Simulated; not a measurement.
# The substitutional impurity Cd_Ca in CaO (Fm-3m) at charge +1, part 2 of 2

Aim: the structure, spin and electronic states of Cd_Ca in CaO (Fm-3m) with charge +1. The model is a cell of 54 host atoms with 1 Ca taken out and 1 Cd put in.

Plane-wave PAW DFT, r2SCAN; relaxation and single points of a defect supercell at fixed charge in a uniform background.

So far: The structure; Geometry, r2SCAN.

### 2. Geometry, r2SCAN (continued)

Level of this step: plane-wave PAW DFT, r2SCAN; relaxation of all atoms of a defect supercell at fixed charge in a uniform background; PAW set soft_1.

Step by step:

```tsv
step	energy less that of the first step (eV)	largest force component (eV/Å)
1	0.0000	0.6842
2	0.3311	1.0077
3	-0.5296	0.0494
4	-0.5269	0.0594
5	-0.5310	0.0107
```

Relaxation steps 2, 4 were tried and not accepted.

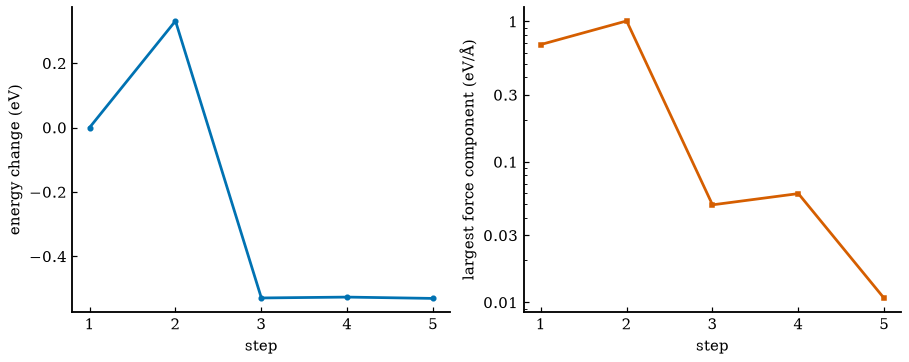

Energy and largest force along the relaxation.

The atoms that moved most (Å, from the sites as typed, ahead of the random displacement, the mean shift of all atoms taken out):

```tsv
atom	dx	dy	dz	length
O34	0.015	0.002	0.001	0.015
O44	-0.015	-0.001	-0.001	0.015
Ca15	0.001	-0.006	-0.010	0.012
Ca45	0.004	0.000	0.010	0.011
Ca33	-0.001	0.006	0.009	0.011
Ca35	-0.005	0.000	0.009	0.011
Ca39	-0.004	-0.001	-0.010	0.010
Ca21	-0.006	0.008	0.001	0.010
```

The largest force component ends at 0.0107 eV/Å, within the tolerance of 0.02 eV/Å. The energy fell by 0.53 eV, counted from the randomly displaced start.

Neighbours of Cd51 at the end:

```tsv
atom	distance (Å)
O50	2.402
O28	2.403
O32	2.407
O46	2.408
O44	2.412
O34	2.413
Ca15	3.380
Ca33	3.380
Ca45	3.380
Ca21	3.381
Ca49	3.381
Ca9	3.381
Ca35	3.381
Ca13	3.382
Ca39	3.382
Ca47	3.382
```

### 3. Single point on the relaxed structure

Defect states can disperse in a cell of this size, so the energy is taken again at a 2×2×2 shifted mesh, on the relaxed structure. This run also reports how far each state near the gap is spread, and the spin density at the nuclei.

The sampling is now a 2×2×2 shifted mesh.

Input file qp1_M1.point/input.yaml:

```yaml
crystal:
  checkpoint: "../qp1_M1.relax.run"
  host: checkpoint
total_charge: 1
basis:
  ecutwfc: 500
  xc_grid: 2
hamiltonian:
  xc: r2scan
  pseudopotentials: { kind: paw, paw: { folder: soft_1 } }
kpoints:
  mp_grid: { grid: [2, 2, 2], shift: [0.5, 0.5, 0.5] }
magnetization:
  spin_polarized: true
  initial_magnetization: 1
  spin_locking: { lock_magnetization: hard }
scf:
  occupations: { method: fermi_dirac, width: 0.01 }
  max_iter: 60
output:
  forces: true
  eigenvalues: true
  charged_corrections:
    epsilon: 3.85
    static_epsilon: 16.67
    defect_position: [0.666667, 0.666667, 0.333333]
  eigenstates: { localisation: true }
  populations: true
  efg: {}
checkpoint:
  read: "../qp1_M1.relax.run"
  write: "../qp1_M1.point.run"
  compress: false
  write_wavefunctions: false
  write_every: 100000
```

Command:

```
dft run input.yaml --threads 4 --pin off --max-ram 15073MiB --backend cpu --events-out ev --progress --plain --runs-dir out
```

Numbers of over 12 decimals in the logs are rounded to 6 here.

The log of the run:

```text
[...]
crystal.checkpoint: the structure is that of <dir>, a `relax` run, at its step 5: its result, under r2scan at a charge of 1 e; 54 atoms read, 0 with a starting moment; crystal.structure_sha256 for this input is
Cd: output.efg is read without spin–orbit coupling, which moves field gradients at and beside such atoms by some per cent and up to a factor of two; PAW files take it under magnetization.noncollinear and magnetization.spin_orbit
[...]
Crystal: 54 atoms, lattice volume = 744.345 Å³
Basis set: ecut = 500 eV, 18883 PW (Γ), exchange–correlation on 150×150×150 points (8 copies of the dense FFT grid, shifted against one another)
Bands: 275, of which v1, the nominal top of the filled ones, is band 221 counted from 1 (220 counted from 0)
Symmetry: 1 space group operations
[...]
k-points: 4 of 8 (time reversal used)
[...]
Stability of the state it starts from, as read at its close in the collinear treatment: not read, because the mixer in use, unlike msr1, does not test its closes by its own steps (another_mixer); its run was given moments
Starting moments: Σ|m| = 1 μB on 54 of 54 sites; this step starts from the density that it was given
[...]
SCF iter   1: F=—  HF=-71090.719292 eV  |F-HF|=—  |Δ(HF+E_count)|=         —  Δρ=2.87e-3 (↑3.79e-4 ↓2.87e-3)  dr2=5.37e-2  dr2_τ=7.18e-4  dr2_m=1.40e-2  M=1.000 μB ∫|m|=1.233 μB  β_m=1.20  ethr=1.18e-5  ⟨swp⟩=21.0  Hψ=25716  notcnv=0  defer=46
[...]
spin=Collinear: Kerker preconditioning applied to the charge; magnetization (m = ρ↑ − ρ↓) channel mixes plain (no charge-response kernel on spin).
SCF iter   2: F=—  HF=-71090.722598 eV  |F-HF|=—  |Δ(HF+E_count)|=   3.31e-3  Δρ=1.41e-3 (↑9.92e-4 ↓1.41e-3)  dr2=4.33e-2  dr2_τ=1.42e-4  dr2_m=5.26e-4  M=1.000 μB ∫|m|=1.230 μB  β_m=1.20  ethr=1.18e-5  ⟨swp⟩=3.5  Hψ=3567  notcnv=0  defer=205  κ⁻¹=1.0e0(r=1)
[...]
SCF iter  13: F=-71090.725314 eV  HF=-71090.725314 eV  |F-HF|=7.19e-9  |Δ(HF+E_count)|=   1.64e-8  Δρ=6.31e-7 (↑6.14e-7 ↓6.31e-7)  dr2=4.61e-9  dr2_τ=1.65e-10  dr2_m=3.31e-11  M=1.000 μB ∫|m|=1.223 μB  ethr=1.05e-11  ⟨swp⟩=3.0  Hψ=4640  notcnv=0
SCF 1 converged in 13 iterations: F = -71090.725314 eV  dr2 = 4.61e-9
[...]
this state was not tested for a lower state beside it, because the mixer in use, unlike msr1, does not test its closes by its own steps (another_mixer; see scf.mixing.algorithm and scf.lower_state_search)
SCF converged after 13 iterations
Magnetization: 1.0000 μB (221.0000 up, 220.0000 down)
Absolute magnetization: 1.2237 μB (∫|ρ↑−ρ↓|, with the PAW one-centre terms)
[...]
Per-site moments (μB) at R_I (Å): [(-0.000915254, 0.986979), (0.034328, 0.987627), (-0.00107376, 0.989277), [... 51 left out ...]
Free energy (F): -71090.725314 eV
[...]
Internal energy: -71090.719527 eV  (E = F + TS)
E sigma→0 (E₀):  -71090.722421 eV
Entropy (-TS):   -0.005788 eV (-0.107 meV/atom)
Fermi energy:    7.401137 (↑ 9.751899, ↓ 7.398024) eV
[...]
--- Forces (eV/Å), atoms counted from 1 ---
  atom   1  Ca     0.01868357     0.01689163    -0.00962994
  atom   2  O      0.00135895    -0.00931544     0.00570959
  [... 10 atoms left out ...]
  atom  13  Ca     0.00116810     0.00334531     0.03585825
  [... 1 atom left out ...]
  atom  15  Ca     0.00047831     0.01756364     0.04408930
  [... 12 atoms left out ...]
  atom  28  O      0.01787181     0.01531767     0.04037007
  [... 3 atoms left out ...]
  atom  32  O      0.02554605     0.04662471     0.01252789
  [... 1 atom left out ...]
  atom  34  O     -0.05671592    -0.02452858    -0.01502331
  [... 4 atoms left out ...]
  atom  39  Ca     0.00718207     0.00630642     0.04541063
  [... 4 atoms left out ...]
  atom  44  O      0.05327625     0.01996582     0.01576009
  [... 1 atom left out ...]
  atom  46  O     -0.02336583    -0.04563280    -0.01306764
  [... 3 atoms left out ...]
  atom  50  O     -0.01954893    -0.01527522    -0.04011095
  atom  51  Cd     0.00286593     0.00070521     0.00095632
  [... 3 atoms left out ...]
  max |Σ_I F_I| component: 4.49e-2 eV/Å
--- PAW observables at the nuclei: V_zz in 10²¹ V/m², potentials from the cell's mean, atoms counted from 1 ---
  [... 24 lines on atoms farther from the defect left out ...]
  atom  13  Ca V_zz =    -0.207270   η = 0.4052   by run symmetry: allowed
            electrostatic potential = -2216.874254 V   contact ρ = 41613.935193 e/Å³   contact ρ_s (e/Å³): all electrons -0.037511, valence -0.038551
  [... 2 lines on atoms farther from the defect left out ...]
  atom  15  Ca V_zz =    -0.194794   η = 0.3858   by run symmetry: allowed
[...]
atom  28  O  V_zz =    +4.832245   η = 0.0684   by run symmetry: allowed
[...]
atom  32  O  V_zz =    +4.581362   η = 0.0733   by run symmetry: allowed
[...]
atom  34  O  V_zz =    +4.395852   η = 0.0769   by run symmetry: allowed
[...]
atom  39  Ca V_zz =    -0.178504   η = 0.4549   by run symmetry: allowed
[...]
atom  44  O  V_zz =    +4.397325   η = 0.0768   by run symmetry: allowed
[...]
atom  46  O  V_zz =    +4.582666   η = 0.0731   by run symmetry: allowed
[...]
atom  50  O  V_zz =    +4.842003   η = 0.0687   by run symmetry: allowed
[...]
atom  51  Cd V_zz =    +0.089940   η = 0.6483   by run symmetry: allowed
[...]
--- Charged-cell corrections in eV (Makov–Payne, q = +1.000 e, ε = 3.850 of the electrons, 16.670 with the ions) ---
[...]
E_corr1          = +0.595995  (monopole, q²α_M/2εL)
  F Makov-Payne    = n/a  (the rows are of the electrons' constant alone; dft place-levels tells what screens the charge)
[...]
--- Band table (eV; the first three rows and the last of 8) ---
[...]
[... further k-points left out ...]
--- Löwdin populations: 54 sites ---
  site symbol       q [e]    m [muB]
     0     Ca      8.3305    -0.0016
     1      O      7.3459     0.0363
  [... 10 atoms left out ...]
    12     Ca      8.3354    -0.0016
  [... 1 atom left out ...]
    14     Ca      8.3353    -0.0017
  [... 12 atoms left out ...]
    27      O      7.3014     0.0684
  [... 3 atoms left out ...]
    31      O      7.3056     0.0609
  [... 1 atom left out ...]
    33      O      7.3086     0.0558
  [... 4 atoms left out ...]
    38     Ca      8.3353    -0.0017
  [... 4 atoms left out ...]
    43      O      7.3086     0.0557
  [... 1 atom left out ...]
    45      O      7.3056     0.0610
  [... 3 atoms left out ...]
    49      O      7.3010     0.0689
    50     Cd     18.5941     0.0049
  [... 3 atoms left out ...]
  spilling = 0.017274 (of n_electrons = 441.000000)
```

The job ended after 4.9 min (4 threads of Arm Neoverse V1, shared host; peak memory 5.4 GiB).

The column dr2 measures how far the density is from self-consistency, as an energy; F and HF (Harris–Foulkes) agree once it is small.

Under r2SCAN at a 2×2×2 shifted mesh the largest force component on this structure is 0.06 eV/Å.

From eigenstates.tsv, first k-point; energies on the run's zero. The participation number counts the atoms that a state is spread over, of 54; bands count from 0.

```tsv
spin	band	energy (eV)	occupation	participation	largest share on	share
down	213	7.168	1.00	21.3	O54	0.07
down	214	7.174	1.00	22.7	O16	0.07
down	215	7.175	1.00	22.9	O26	0.07
down	216	7.291	1.00	27.2	O8	0.05
down	217	7.317	1.00	11.3	O34	0.17
down	218	7.327	1.00	11.6	O50	0.18
down	219	7.476	0.00	29.8	O34	0.04
down	220	7.478	0.00	29.6	O50	0.05
down	221	12.299	0.00	9.7	Cd51	0.28
down	222	12.357	0.00	44.4	Ca5	0.03
down	223	12.359	0.00	45.1	Ca5	0.03
up	215	7.104	1.00	23.8	O30	0.07
up	216	7.168	1.00	11.0	O50	0.18
up	217	7.176	1.00	10.8	O34	0.17
up	218	7.261	1.00	26.6	O8	0.05
up	219	7.383	1.00	28.7	O26	0.04
up	220	7.384	1.00	28.9	O26	0.04
up	221	12.252	0.00	9.0	Cd51	0.29
up	222	12.358	0.00	44.4	Ca43	0.03
up	223	12.359	0.00	44.6	Ca5	0.03
up	224	12.362	0.00	44.4	Ca5	0.03
up	225	12.825	0.00	42.9	Ca7	0.04
```

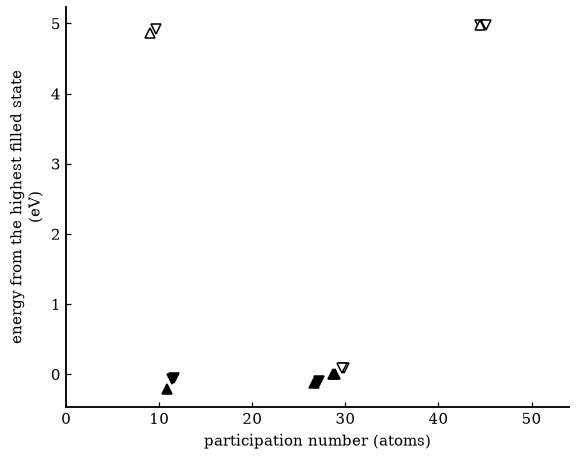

States next to the filling edge at the first k-point: energy against spread. Filled marks are occupied, open marks empty; triangles up and down are the spins.

Valence electrons by atom (Löwdin), nearest atoms first, with the excess over far atoms of the same element, which can also hold differences between inequivalent host sites (the log counts sites from 0):

```tsv
atom	distance from the centre (Å)	electrons	excess
Cd51	0.00	18.594	-
O50	2.40	7.301	-0.044
O28	2.41	7.301	-0.043
O46	2.41	7.306	-0.039
O32	2.41	7.306	-0.039
O34	2.41	7.309	-0.036
O44	2.41	7.309	-0.036
Ca15	3.38	8.335	0.003
```

The largest moments in the atoms' spheres: O50 0.06, O28 0.06, O6 0.06, O46 0.06, O32 0.06, O34 0.05 μB.

Contact couplings A = (2/3) μ0 ge μB gN μN ρs / (2S h), for each element's most abundant magnetic isotope:

```tsv
atom	isotope	distance from the centre (Å)	contact spin density (e/Å³)	A (MHz)
Cd51	111Cd	0.00	-1.29	181.6
O50	17O	2.40	0.0675	-6.1
O28	17O	2.41	0.0670	-6.0
O46	17O	2.41	0.0567	-5.1
O32	17O	2.41	0.0567	-5.1
O6	17O	7.19	0.0547	-4.9
O34	17O	2.41	0.0496	-4.5
O44	17O	2.41	0.0495	-4.4
O14	17O	5.36	0.0320	-2.9
O10	17O	5.36	0.0319	-2.9
```

From the caveats of place-levels on the r2SCAN run of this state at a 2×2×2 shifted mesh, each cut to its opening words:

- charge +1 (1 μB): it parts from the run at its places by a charge that spreads by about 3.2 Å along one vector (1.4 Å or more is wide), by its potential at epsilon 3.85, taken [...]
- charge +1 (1 μB): a band-filling correction moves a carrier to the host's band edge, which changes its energy by -0.186 eV
- charge +1 (1 μB): its alignment with the host at atomic sites is doubtful: the cell is too small to show whether the defect's potential has decayed: take a larger one
- charge +1 (1 μB): flagged: stability check not made

### 4. Summary of results

| Item | Value |
| --- | --- |
| charge | +1 |
| total moment | 1.00 μB, locked in the input |
| energy gained in the first finished relaxation of this state as set up | 0.53 eV, from the randomly displaced start |
| largest displacement from the ideal sites | 0.02 Å |
| neighbours of Cd51 | O 2.40, O 2.40, O 2.41, O 2.41, O 2.41, O 2.41 Å |
| move of Cd51 off its site | 0.00 Å |
| states at the filling edge | filled in part |
| largest moment in an atom's sphere | 0.06 μB on O50; 2 others come within a tenth of that |

At charge +1 the cell relaxes by 0.53 eV from its start (a figure that depends in part on that start) in its first finished relaxation; after the last one (r2SCAN) atoms stand up to 0.02 Å from the ideal sites. place-levels (r2SCAN) holds charge +1 at 1 μB, and puts (+1/0) at 0.00 eV (with band filling) above the valence top, with a gap of 4.20 eV. The energy fell by 0.531 eV from the randomly displaced start; against the sites as typed, O34 ends farthest off, by 0.02 Å, once the mean shift is taken out. Against a neutral run at the same places, place-levels reads the difference in charge as wide (3.17 Å where it is widest against the cell, wide from 1.44 Å); the carrier so read can be that of either run. Under r2SCAN at a 2×2×2 shifted mesh, some levels at the filling edge are filled in part, under a smearing of 0.01 eV. Under r2SCAN at a 2×2×2 shifted mesh, the place-levels run that reads this state adds a band-filling term of -0.19 eV, which it does where it finds carriers beyond a band edge of the host. Under r2SCAN the spin or a carrier reads as spread out; as far as it is, those hyperfine couplings shrink as the cell grows and aren't those of a centre alone. What this leaves open: r2SCAN makes the gap too small and tends to spread out bound carriers; spin–orbit coupling, which can matter with heavy atoms, is left out.

[Logs are printed without paths, hosts, clocks, repeated set-up lines and the standing remarks that a program may print on its own settings, such as how far it seeks lower states.]

[Hosts, paths, dates, database ids (printed as entryN), source tags and the programs' standing remarks are cut or masked in the printed files.]

[A defect's name tells the site on which it was built; relaxed atoms can leave that site.]

[For some hosts the program warned that the k-mesh of the response run may be too coarse for force constants and the static dielectric constant; such warnings are not shown here.]
